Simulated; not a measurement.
# ScF3: one atom moved over a plane

Aim: for ScF3, map the energy of atom 1 (Sc) over a plane.

Method: DFT r2SCAN, scalar-relativistic, plane waves, PAW.

## Step 1: The structure to begin with

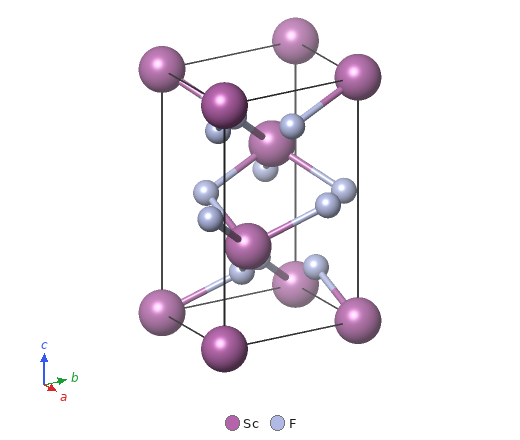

Start, viewed slightly off an axis; scandium pink, fluorine light blue. Atoms on the faces are drawn again on the opposite ones. The cell drawn here is the conventional one.

Structure file:

```
Sc F
1.0
     2.83342    1.63587    2.33926
    -2.83342    1.63587    2.33926
     0.00000   -3.27175    2.33926
Sc F
1 3
Direct
  0.00000 0.00000 0.00000
  0.50000 0.27500 0.72500
  0.72500 0.50000 0.27500
  0.27500 0.72500 0.50000
```

No relaxation comes first: the listed cell is the starting point.

## Step 2: The reference cell

The reference gives a free energy of -4570.9830 eV, pressure -19.69 GPa, largest force 4.356 eV/Å and gap on the mesh 2.27 eV. It was computed beforehand with the settings of the runs below.

## Step 3: Setting up one atom moved over a plane

Atom 1 (Sc) is moved by p along (0.000, 1.000, 0.000) and q along (0.000, 0.000, 1.000) (Å), all else fixed; its images in the other cells move with it. Points alike by symmetry are run once.

## Step 4: At p = -0.200, q = -0.200

input.yaml reads:

```yaml
crystal:
  lattice:
    - [2.8334174253, 1.6358743132, 2.3392618725]
    - [-2.8334174253, 1.6358743132, 2.3392618725]
    - [0.0, -3.2717486264, 2.3392618725]
  atoms:
    - { symbol: Sc, position: [-0.0488754818, -0.0488754818, 0.0122539089] }
    - { symbol: F, position: [0.5, 0.275, 0.725] }
    - { symbol: F, position: [0.725, 0.5, 0.275] }
    - { symbol: F, position: [0.275, 0.725, 0.5] }
basis:
  ecutwfc: 500
kpoints:
  mp_grid: { grid: [6, 6, 6] }
hamiltonian:
  xc: r2scan
scf:
  occupations: { method: gaussian, width: 0.05 }
output:
  forces: true
  stress: true
  eigenvalues: true
  write_density: true
  write_potential: true
  elf: true
  volumetric_format: npy
```

The run is started by

```
$ dft run input.yaml --threads 1 --pin off --max-ram 2560MiB --backend cpu --events-out ev --progress --plain --runs-dir out
```

The log of the run, shortened:

```text
Warning: RAYON_NUM_THREADS=1 ignored (pool sized by the plan → 1); use --threads N
[...]
Pseudopotentials: kind: paw
Pseudopotential: Sc, paw, valence charge 11, recommended cutoff 500 eV (meta_gga), Sc.paw
Pseudopotential: F, paw, valence charge 7, recommended cutoff 500 eV (meta_gga), F.paw
Functional definition: r2SCAN
[...]
Crystal: 4 atoms, lattice volume = 65.056 Å³
Basis set: ecut = 500 eV, 1671 PW (Γ), exchange–correlation on 120×120×120 points (64 copies of the dense FFT grid, shifted against one another)
Bands: 20, of which v1, the nominal top of the filled ones, is band 16 counted from 1 (15 counted from 0)
Symmetry: 1 space group operations
Space group: P1 (ITA 1), of the structure as read, at distance tolerance 4.0e-5 Å
k-points: 112 of 216 (time reversal used)
[...]
SCF iter   1: F=—  HF=-4571.142193 eV  |F-HF|=—  |Δ(HF+E_count)|=         —  Δρ=2.32e-2  dr2=4.77e-1  dr2_τ=1.10e-1  ethr=1.77e-3  ⟨swp⟩=4.9  Hψ=8409  notcnv=0
[...]
SCF iter   9: F=-4571.111496 eV  HF=-4571.111496 eV  |F-HF|=8.84e-9  |Δ(HF+E_count)|=   6.59e-7  Δρ=8.25e-6  dr2=6.74e-8  dr2_τ=2.65e-9  ethr=3.13e-10  ⟨swp⟩=5.9  Hψ=13550  notcnv=0
[...]
SCF converged after 9 iterations
Free energy (F): -4571.111496 eV
[...]
E sigma→0 (E₀):  -4571.111496 eV
Fermi energy:    3.133577 eV
[...]
--- Forces (eV/Å), atoms counted from 1 ---
  atom   1  Sc     0.11046278    -0.73508314    -0.49299785
  atom   2  F      2.75874493    -3.37176671     0.38418583
  atom   3  F      1.43192892     4.18799439     0.37233440
  atom   4  F     -4.30116999    -0.08111728    -0.26339873
[...]
--- Stress (GPa, compression-positive) ---
      -23.691057       3.540448      -0.685077
        3.540449     -24.430968       0.214101
       -0.685078       0.214102      -9.056179
  P = ⅓ Tr σ = -19.0594 GPa (-190.594 kbar)
--- Band table (eV; the first three rows and the last of 112) ---
  k-point 0: bands = ["-50.8697", "-28.3740", "-28.3309", "-28.2154", "-20.1172", "-19.0399", "-18.6172", "-1.2913", "-0.9515", "-0.5282", "-0.3492", "0.0945", "0.7194", "1.3957", "1.6502", "1.8897", "4.3986", "4.5059", "4.7229", "5.0567"]
[...]
```

Run time: 49 s. Hardware: 1 thread of Arm Neoverse V1, shared host; peak memory 0.52 GiB.

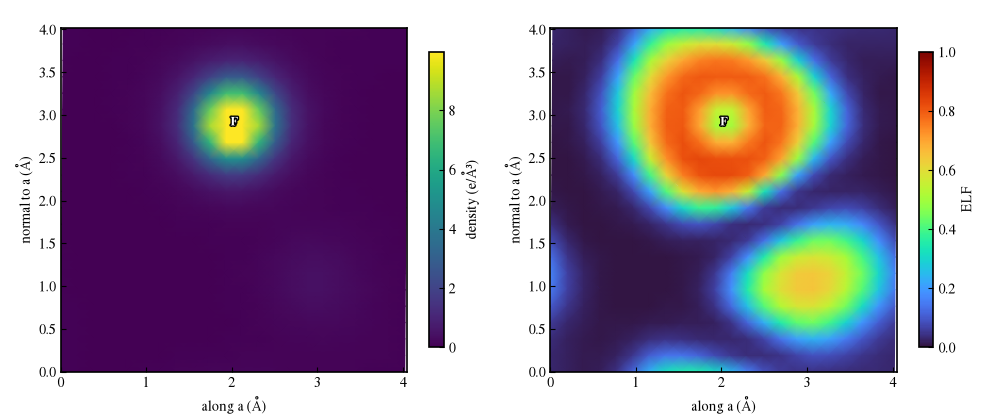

Density (left) and ELF (right) in a lattice plane of the grid's cell (edges 4.02 and 4.02 Å, at 0.275 of the third edge), which holds F. Only atoms in the plane are labelled; the density scale stops at 9.97 e/Å³. Both are smooth fields of the valence electrons: close to the nuclei they are not physical.

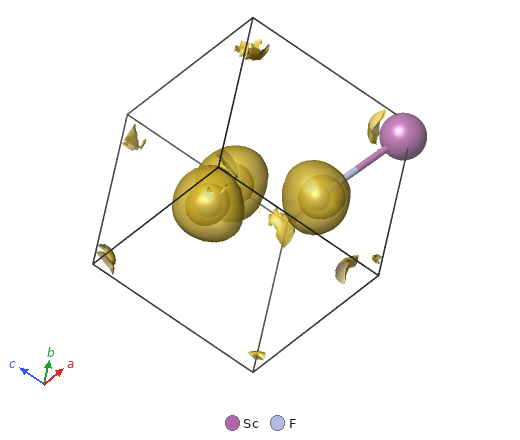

Surface of ELF = 0.78, drawn in one cell.

Outside the cores ELF peaks at 0.84 in the shell around F, 0.6 Å from F.

## Step 5: p = -0.200, q = 0.000

Changes to input.yaml since step 4:

```diff
@@ -6,3 +6,3 @@
   atoms:
-    - { symbol: Sc, position: [-0.0488754818, -0.0488754818, 0.0122539089] }
+    - { symbol: Sc, position: [-0.0203764636, -0.0203764636, 0.0407529271] }
     - { symbol: F, position: [0.5, 0.275, 0.725] }
@@ -22,5 +22 @@
   eigenvalues: true
-  write_density: true
-  write_potential: true
-  elf: true
-  volumetric_format: npy
```

The run is started by

```
$ dft run input.yaml --threads 1 --pin off --max-ram 2560MiB --backend cpu --events-out ev --progress --plain --runs-dir out
```

The log of the run, shortened:

```text
Warning: RAYON_NUM_THREADS=1 ignored (pool sized by the plan → 1); use --threads N
[...]
[... 4 set-up lines as earlier in the session ...]
[...]
Crystal: 4 atoms, lattice volume = 65.056 Å³
Basis set: ecut = 500 eV, 1671 PW (Γ), exchange–correlation on 120×120×120 points (64 copies of the dense FFT grid, shifted against one another)
Bands: 20, of which v1, the nominal top of the filled ones, is band 16 counted from 1 (15 counted from 0)
[... 2 set-up lines as earlier in the session ...]
k-points: 112 of 216 (time reversal used)
[...]
SCF converged after 9 iterations
Free energy (F): -4571.061038 eV
[...]
E sigma→0 (E₀):  -4571.061038 eV
Fermi energy:    3.125410 eV
[...]
--- Forces (eV/Å), atoms counted from 1 ---
  atom   1  Sc     0.11958860    -0.77197069     0.00142464
  atom   2  F      2.32400375    -3.58604121     0.17765743
  atom   3  F      1.93847104     3.88555825     0.25724852
  atom   4  F     -4.38206445     0.47248171    -0.43630451
[...]
--- Stress (GPa, compression-positive) ---
      -24.400749       3.607260      -0.587370
        3.607260     -24.137874      -0.131593
       -0.587371      -0.131592      -9.308541
  P = ⅓ Tr σ = -19.2824 GPa (-192.824 kbar)
--- Band table (eV; the first three rows and the last of 112) ---
  k-point 0: bands = ["-50.9142", "-28.4063", "-28.3745", "-28.2596", "-20.0849", "-19.0549", "-18.5954", "-1.2658", "-0.9144", "-0.5679", "-0.2929", "0.0437", "0.7466", "1.3899", "1.7034", "1.8952", "4.3848", "4.4757", "4.6859", "5.0564"]
[...]
```

Wall time 38 s (1 thread of Arm Neoverse V1, shared host); peak memory 0.53 GiB.

## Step 6: At p = -0.200, q = 0.200

Changes to input.yaml since step 5:

```diff
@@ -6,3 +6,3 @@
   atoms:
-    - { symbol: Sc, position: [-0.0203764636, -0.0203764636, 0.0407529271] }
+    - { symbol: Sc, position: [0.0081225546, 0.0081225546, 0.0692519453] }
     - { symbol: F, position: [0.5, 0.275, 0.725] }
@@ -22 +22,5 @@
   eigenvalues: true
+  write_density: true
+  write_potential: true
+  elf: true
+  volumetric_format: npy
```

The run is started by

```
$ dft run input.yaml --threads 1 --pin off --max-ram 2560MiB --backend cpu --events-out ev --progress --plain --runs-dir out
```

The log of the run, shortened:

```text
[...]
SCF converged after 9 iterations
Free energy (F): -4571.112195 eV
[...]
E sigma→0 (E₀):  -4571.112195 eV
Fermi energy:    3.141226 eV
[...]
--- Forces (eV/Å), atoms counted from 1 ---
  atom   1  Sc     0.11103780    -0.74768914     0.49774290
  atom   2  F      1.86738892    -3.79029239    -0.04195806
  atom   3  F      2.45743737     3.54778480     0.11861178
  atom   4  F     -4.43583288     0.99027302    -0.57454736
[...]
--- Stress (GPa, compression-positive) ---
      -24.778228       3.505714      -0.493710
        3.505713     -23.440380      -0.447360
       -0.493711      -0.447360      -9.078889
  P = ⅓ Tr σ = -19.0992 GPa (-190.992 kbar)
--- Band table (eV; the first three rows and the last of 112) ---
  k-point 0: bands = ["-50.8728", "-28.3760", "-28.3338", "-28.2172", "-20.0882", "-19.0903", "-18.5922", "-1.2797", "-0.8736", "-0.6079", "-0.2553", "-0.0199", "0.7489", "1.3485", "1.7175", "1.8635", "4.4027", "4.5015", "4.7038", "5.1123"]
[...]
```

Run time: 49 s. Hardware: 1 thread of Arm Neoverse V1, shared host; peak memory 0.52 GiB.

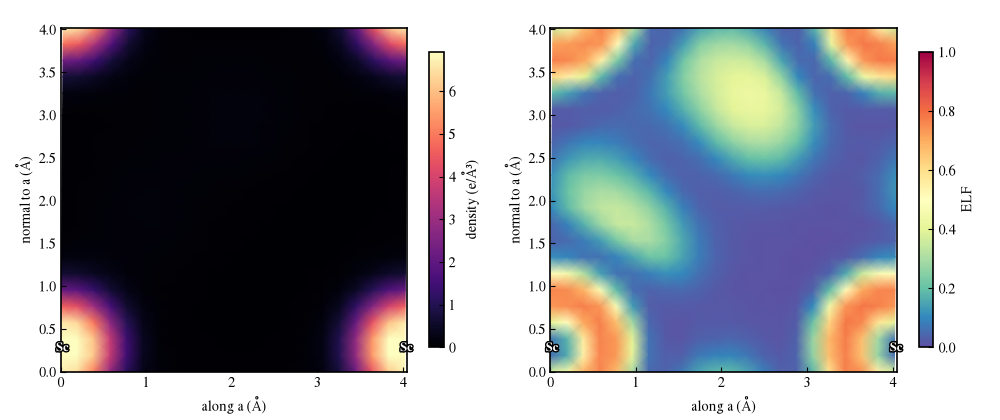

Density (left) and ELF (right) in a lattice plane of the grid's cell (edges 4.02 and 4.02 Å, at 0.008 of the third edge), which holds Sc. Only atoms in the plane are labelled. Both are smooth fields of the valence electrons: close to the nuclei they are not physical.

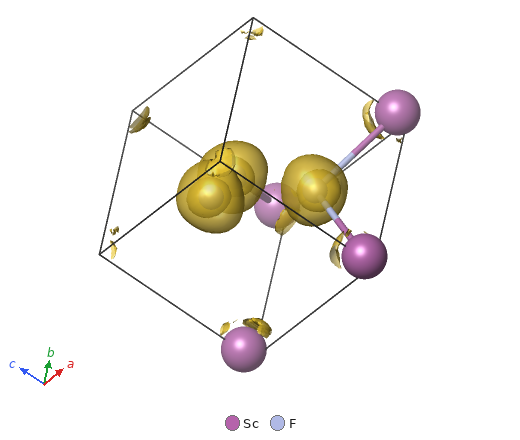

Surface of ELF = 0.78, drawn in one cell.

Maxima of ELF outside the ion cores: 0.84 in the shell around F, 0.6 Å from F.

## Step 7: p = 0.000, q = -0.200

Changes to input.yaml since step 6:

```diff
@@ -6,3 +6,3 @@
   atoms:
-    - { symbol: Sc, position: [0.0081225546, 0.0081225546, 0.0692519453] }
+    - { symbol: Sc, position: [-0.0284990182, -0.0284990182, -0.0284990182] }
     - { symbol: F, position: [0.5, 0.275, 0.725] }
@@ -22,5 +22 @@
   eigenvalues: true
-  write_density: true
-  write_potential: true
-  elf: true
-  volumetric_format: npy
```

The run is started by

```
$ dft run input.yaml --threads 1 --pin off --max-ram 2560MiB --backend cpu --events-out ev --progress --plain --runs-dir out
```

The log of the run, shortened:

```text
Warning: RAYON_NUM_THREADS=1 ignored (pool sized by the plan → 1); use --threads N
[...]
[... 4 set-up lines as earlier in the session ...]
[...]
Crystal: 4 atoms, lattice volume = 65.056 Å³
Basis set: ecut = 500 eV, 1671 PW (Γ), exchange–correlation on 120×120×120 points (64 copies of the dense FFT grid, shifted against one another)
Bands: 20, of which v1, the nominal top of the filled ones, is band 16 counted from 1 (15 counted from 0)
Symmetry: 3 space group operations
Space group: R3 (ITA 146), of the structure as read, at distance tolerance 4.0e-5 Å
k-points: 40 of 216 (time reversal used)
[...]
SCF converged after 8 iterations
Free energy (F): -4571.036715 eV
[...]
E sigma→0 (E₀):  -4571.036715 eV
Fermi energy:    3.171585 eV
[...]
--- Forces (eV/Å), atoms counted from 1 ---
  atom   1  Sc     0.00000000    -0.00000000    -0.52413681
  atom   2  F      2.66930685    -3.47974620     0.17472995
  atom   3  F      1.67889519     4.05156064     0.17472995
  atom   4  F     -4.34820203    -0.57181444     0.17472995
[...]
--- Stress (GPa, compression-positive) ---
      -24.730411       0.000000      -0.000000
       -0.000000     -24.730411       0.000000
       -0.000000       0.000000      -9.071830
  P = ⅓ Tr σ = -19.5109 GPa (-195.109 kbar)
--- Band table (eV; the first three rows and the last of 40) ---
  k-point 0: bands = ["-50.9099", "-28.4107", "-28.3068", "-28.3068", "-19.9944", "-18.8558", "-18.8558", "-1.2049", "-0.6571", "-0.6571", "-0.0571", "-0.0571", "0.5558", "1.5713", "1.5713", "1.7743", "4.4649", "4.5258", "4.5258", "5.1199"]
[...]
```

Wall time 13 s (1 thread of Arm Neoverse V1, shared host); peak memory 0.46 GiB.

## Step 8: p = -0.200, q = -0.100

Changes to input.yaml since step 7:

```diff
@@ -6,3 +6,3 @@
   atoms:
-    - { symbol: Sc, position: [-0.0284990182, -0.0284990182, -0.0284990182] }
+    - { symbol: Sc, position: [-0.0346259727, -0.0346259727, 0.026503418] }
     - { symbol: F, position: [0.5, 0.275, 0.725] }
```

The run is started by

```
$ dft run input.yaml --threads 1 --pin off --max-ram 2560MiB --backend cpu --events-out ev --progress --plain --runs-dir out
```

The log of the run, shortened:

```text
Warning: RAYON_NUM_THREADS=1 ignored (pool sized by the plan → 1); use --threads N
[...]
[... 4 set-up lines as earlier in the session ...]
[...]
Crystal: 4 atoms, lattice volume = 65.056 Å³
Basis set: ecut = 500 eV, 1671 PW (Γ), exchange–correlation on 120×120×120 points (64 copies of the dense FFT grid, shifted against one another)
Bands: 20, of which v1, the nominal top of the filled ones, is band 16 counted from 1 (15 counted from 0)
[... 2 set-up lines as earlier in the session ...]
k-points: 112 of 216 (time reversal used)
[...]
SCF converged after 9 iterations
Free energy (F): -4571.073836 eV
[...]
E sigma→0 (E₀):  -4571.073836 eV
Fermi energy:    3.126938 eV
[...]
--- Forces (eV/Å), atoms counted from 1 ---
  atom   1  Sc     0.11717621    -0.76152611    -0.25542073
  atom   2  F      2.54824897    -3.47831222     0.28535971
  atom   3  F      1.67879555     4.04501675     0.32124833
  atom   4  F     -4.34424268     0.19489467    -0.35107905
[...]
--- Stress (GPa, compression-positive) ---
      -24.082610       3.595589      -0.637797
        3.595590     -24.342862       0.040039
       -0.637798       0.040040      -9.238145
  P = ⅓ Tr σ = -19.2212 GPa (-192.212 kbar)
--- Band table (eV; the first three rows and the last of 112) ---
  k-point 0: bands = ["-50.9022", "-28.3976", "-28.3630", "-28.2478", "-20.0970", "-19.0442", "-18.6044", "-1.2736", "-0.9346", "-0.5464", "-0.3196", "0.0712", "0.7357", "1.3976", "1.6808", "1.8973", "4.3879", "4.4844", "4.6984", "5.0490"]
[...]
```

Wall time 38 s (1 thread of Arm Neoverse V1, shared host); peak memory 0.53 GiB.

## Step 9: p = -0.200, q = 0.100

Changes to input.yaml since step 8:

```diff
@@ -6,3 +6,3 @@
   atoms:
-    - { symbol: Sc, position: [-0.0346259727, -0.0346259727, 0.026503418] }
+    - { symbol: Sc, position: [-0.0061269545, -0.0061269545, 0.0550024362] }
     - { symbol: F, position: [0.5, 0.275, 0.725] }
```

The run is started by

```
$ dft run input.yaml --threads 1 --pin off --max-ram 2560MiB --backend cpu --events-out ev --progress --plain --runs-dir out
```

The log of the run, shortened:

```text
Warning: RAYON_NUM_THREADS=1 ignored (pool sized by the plan → 1); use --threads N
[...]
[... 4 set-up lines as earlier in the session ...]
[...]
Crystal: 4 atoms, lattice volume = 65.056 Å³
Basis set: ecut = 500 eV, 1671 PW (Γ), exchange–correlation on 120×120×120 points (64 copies of the dense FFT grid, shifted against one another)
Bands: 20, of which v1, the nominal top of the filled ones, is band 16 counted from 1 (15 counted from 0)
[... 2 set-up lines as earlier in the session ...]
k-points: 112 of 216 (time reversal used)
[...]
SCF converged after 9 iterations
Free energy (F): -4571.074134 eV
[...]
E sigma→0 (E₀):  -4571.074134 eV
Fermi energy:    3.130415 eV
[...]
--- Forces (eV/Å), atoms counted from 1 ---
  atom   1  Sc     0.11746610    -0.76712137     0.25878089
  atom   2  F      2.09438939    -3.69150813     0.06670919
  atom   3  F      2.20150955     3.71758943     0.18730066
  atom   4  F     -4.41335268     0.74105130    -0.51288141
[...]
--- Stress (GPa, compression-positive) ---
      -24.638700       3.576465      -0.538086
        3.576464     -23.834254      -0.295335
       -0.538087      -0.295335      -9.250117
  P = ⅓ Tr σ = -19.2410 GPa (-192.410 kbar)
--- Band table (eV; the first three rows and the last of 112) ---
  k-point 0: bands = ["-50.9038", "-28.3985", "-28.3645", "-28.2489", "-20.0820", "-19.0708", "-18.5910", "-1.2681", "-0.8932", "-0.5893", "-0.2711", "0.0129", "0.7510", "1.3730", "1.7160", "1.8836", "4.3904", "4.4817", "4.6884", "5.0776"]
[...]
```

Wall time 38 s (1 thread of Arm Neoverse V1, shared host); peak memory 0.53 GiB.

## Step 10: p = -0.100, q = -0.200

Changes to input.yaml since step 9:

```diff
@@ -6,3 +6,3 @@
   atoms:
-    - { symbol: Sc, position: [-0.0061269545, -0.0061269545, 0.0550024362] }
+    - { symbol: Sc, position: [-0.03868725, -0.03868725, -0.0081225546] }
     - { symbol: F, position: [0.5, 0.275, 0.725] }
```

The run is started by

```
$ dft run input.yaml --threads 1 --pin off --max-ram 2560MiB --backend cpu --events-out ev --progress --plain --runs-dir out
```

The log of the run, shortened:

```text
[...]
SCF converged after 9 iterations
Free energy (F): -4571.055645 eV
[...]
E sigma→0 (E₀):  -4571.055645 eV
Fermi energy:    3.145542 eV
[...]
--- Forces (eV/Å), atoms counted from 1 ---
  atom   1  Sc     0.02879387    -0.37700581    -0.51703884
  atom   2  F      2.72771764    -3.43190579     0.29048788
  atom   3  F      1.56167230     4.14042682     0.26882271
  atom   4  F     -4.31817849    -0.33151717    -0.04219555
[...]
--- Stress (GPa, compression-positive) ---
      -24.332261       1.831339      -0.314243
        1.831339     -24.801684       0.123742
       -0.314244       0.123742      -9.070623
  P = ⅓ Tr σ = -19.4015 GPa (-194.015 kbar)
--- Band table (eV; the first three rows and the last of 112) ---
  k-point 0: bands = ["-50.9001", "-28.4014", "-28.3292", "-28.2682", "-20.0242", "-18.9598", "-18.7386", "-1.2260", "-0.7736", "-0.5827", "-0.1837", "0.0285", "0.6041", "1.4884", "1.6243", "1.8090", "4.4507", "4.4753", "4.6179", "5.0924"]
[...]
```

It took 37 s on 1 thread of Arm Neoverse V1, shared host; peak memory 0.53 GiB.

## Step 11: Point p = -0.100, q = 0.000

Changes to input.yaml since step 10:

```diff
@@ -6,3 +6,3 @@
   atoms:
-    - { symbol: Sc, position: [-0.03868725, -0.03868725, -0.0081225546] }
+    - { symbol: Sc, position: [-0.0101882318, -0.0101882318, 0.0203764636] }
     - { symbol: F, position: [0.5, 0.275, 0.725] }
@@ -22 +22,5 @@
   eigenvalues: true
+  write_density: true
+  write_potential: true
+  elf: true
+  volumetric_format: npy
```

The run is started by

```
$ dft run input.yaml --threads 1 --pin off --max-ram 2560MiB --backend cpu --events-out ev --progress --plain --runs-dir out
```

The log of the run, shortened:

```text
[...]
SCF converged after 9 iterations
Free energy (F): -4571.002687 eV
[...]
E sigma→0 (E₀):  -4571.002687 eV
Fermi energy:    3.135564 eV
[...]
--- Forces (eV/Å), atoms counted from 1 ---
  atom   1  Sc     0.03090414    -0.39190368     0.00014456
  atom   2  F      2.26172317    -3.68770688     0.10005345
  atom   3  F      2.07035249     3.83948576     0.12060570
  atom   4  F     -4.36296672     0.24016269    -0.22078821
[...]
--- Stress (GPa, compression-positive) ---
      -24.760729       1.865015      -0.289609
        1.865015     -24.697421      -0.035479
       -0.289609      -0.035480      -9.316391
  P = ⅓ Tr σ = -19.5915 GPa (-195.915 kbar)
--- Band table (eV; the first three rows and the last of 112) ---
  k-point 0: bands = ["-50.9426", "-28.4305", "-28.3730", "-28.3120", "-20.0079", "-18.9532", "-18.7247", "-1.2108", "-0.7636", "-0.5942", "-0.1620", "0.0165", "0.6212", "1.5003", "1.6549", "1.8238", "4.4346", "4.4466", "4.5947", "5.0725"]
[...]
```

Run time: 49 s. Hardware: 1 thread of Arm Neoverse V1, shared host; peak memory 0.52 GiB.

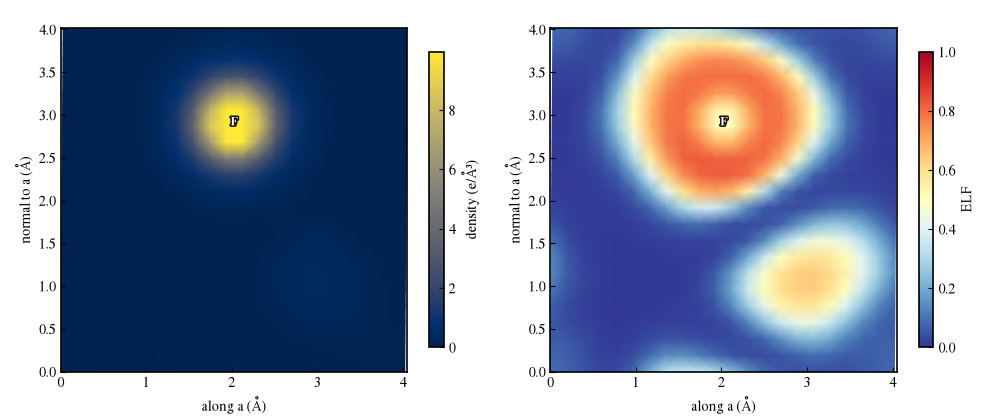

Density (left) and ELF (right) in a lattice plane of the grid's cell (edges 4.02 and 4.02 Å, at 0.275 of the third edge), which holds F. Only atoms in the plane are labelled; the density scale stops at 9.96 e/Å³. Both are smooth fields of the valence electrons: close to the nuclei they are not physical.

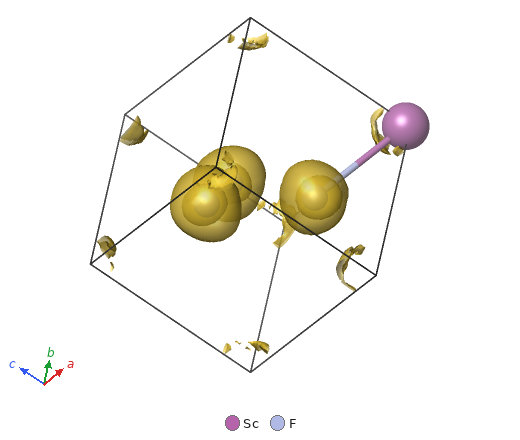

Surface of ELF = 0.78, drawn in one cell.

Outside the cores ELF peaks at 0.84 in the shell around F, 0.6 Å from F.

[end of part 1 of 2]
